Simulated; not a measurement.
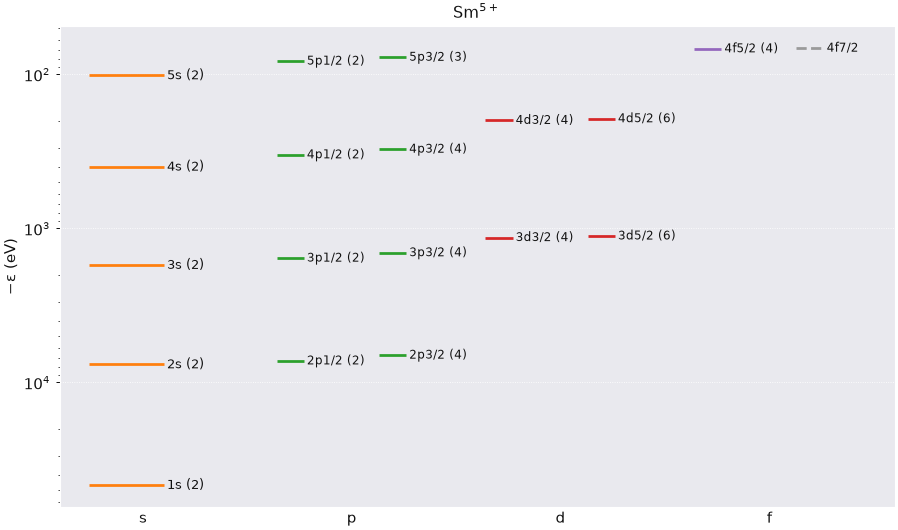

The occupied levels and a few empty ones, on a logarithmic scale of binding energy, are drawn by angular momentum (occupations in brackets, the lower j at the left of each column, empty levels dashed). The highest occupied level is 4f5/2 at −68.4 eV. The highest 4 occupied levels, from the top down, are 4f5/2 (−68.4 eV), 5p3/2 (−77.7 eV), 5p1/2 (−82.3 eV), 5s (−101.7 eV). The lowest empty level drawn is 4f7/2 at −67.7 eV. Spin-orbit splittings: 4f 0.675 eV, 5p 4.63 eV, 4d 4.90 eV, 4p 27.0 eV.

## Run report: Sm⁵⁺, atomic calculation

- system: Sm⁵⁺ (Z = 62, 57 electrons) in the configuration [Kr] 4d10 4f4 5s2 5p5 (4f5/2: 4, 5p1/2: 2, 5p3/2: 3).
- method: Dirac Kohn-Sham, relativistic LDA (MacDonald-Vosko exchange, VWN5 correlation), spin-unpolarised, spherical densities, finite nucleus (the in-house radial solver)

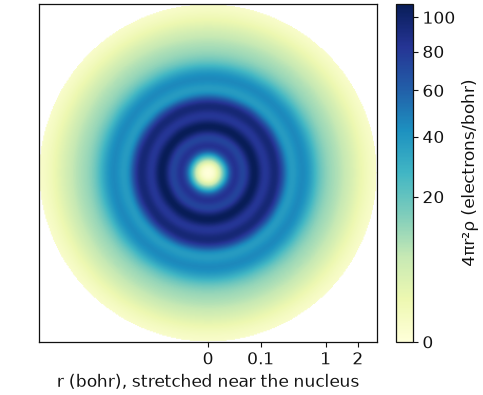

The radial density 4πr²ρ as a disc about the nucleus, with the radius drawn as r to the power 0.35. There are 4 maxima, at r = 0.0160, 0.0703, 0.196 and 0.536 bohr, parted by minima at 0.0308, 0.129 and 0.389 bohr, inside which lie 2.0, 11.2 and 29.2 electrons. The configuration has 5 principal shells, so not every shell has a maximum of its own.

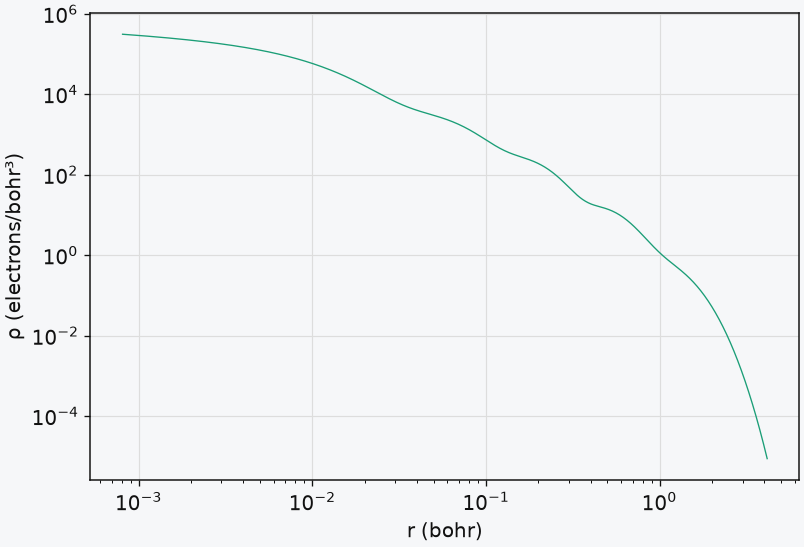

The electron density ρ(r) on a logarithmic scale. The density falls from 310000 electrons/bohr³ at the inner end (r = 0.00081 bohr) to 0.001 at r = 3.03 bohr, a common measure of the size of an atom or ion. The steps in the slope mark the shells; the radial density has its minima at 0.031, 0.13 and 0.39 bohr.

These pictures come from the run below.

**Input file**
```
Z 62
configuration [Kr] 4d10 4f4 4f0 5s2 5p2 5p3
relativity Dirac
functional lda_x_rel,vwn5
spin unpolarised
j_filling energy
nucleus finite rms 5.0819 fm
c 137.035999084
```

Energies in input and log are in hartree, lengths in bohr (the nuclear radius in fm).

**The program's output**
```
1s1/2   1   2.0000       -1705.09889045
2s1/2   1   2.0000        -281.02052514
2p1/2   1   2.0000        -266.82459675
2p3/2   1   4.0000        -244.91633098
3s1/2   1   2.0000         -63.62215187
3p1/2   1   2.0000         -57.45101077
3p3/2   1   4.0000         -53.01379632
3d3/2   1   4.0000         -42.21337090
3d5/2   1   6.0000         -41.24486531
4s1/2   1   2.0000         -14.64634633
4p1/2   1   2.0000         -12.26711805
4p3/2   1   4.0000         -11.27496177
4d3/2   1   4.0000          -7.32862717
4d5/2   1   6.0000          -7.14839083
4f5/2   1   4.0000          -2.51279275
4f7/2   1   0.0000          -2.48800382
5s1/2   1   2.0000          -3.73856963
5p1/2   1   2.0000          -3.02607682
5p3/2   1   3.0000          -2.85577015
Etot -10403.871961999599
Ekin 11243.58215434258
Encl -25342.14347303645
Eh 3903.915343374951
Exc -209.2259866806823
err 7.031989878473677e-09
it 14
```

**Slater integrals of the outer shells (hartree)**

```tsv
integral	value
F0(4f5/2,4f5/2)	1.1115
F2(4f5/2,4f5/2)	0.5344
F4(4f5/2,4f5/2)	0.3365
F6(4f5/2,4f5/2)	0.2424
F0(4f5/2,5p3/2)	0.7125
F2(4f5/2,5p3/2)	0.2503
G2(4f5/2,5p3/2)	0.1206
G4(4f5/2,5p3/2)	0.0965
```

**Summary**

- outcome: converged
- total energy: −10403.8720 hartree
- kinetic energy: 11243.5822 hartree
- electron–nucleus energy: −25342.1435 hartree
- Hartree energy: 3903.9153 hartree
- exchange–correlation energy: −209.225987 hartree
- radius at density 0.001 e/bohr³: 3.03 bohr
- SCF iterations: 14
- hardware: 1 CPU thread, shared host

The run behind this took 0.1 s on one thread (processor not recorded).
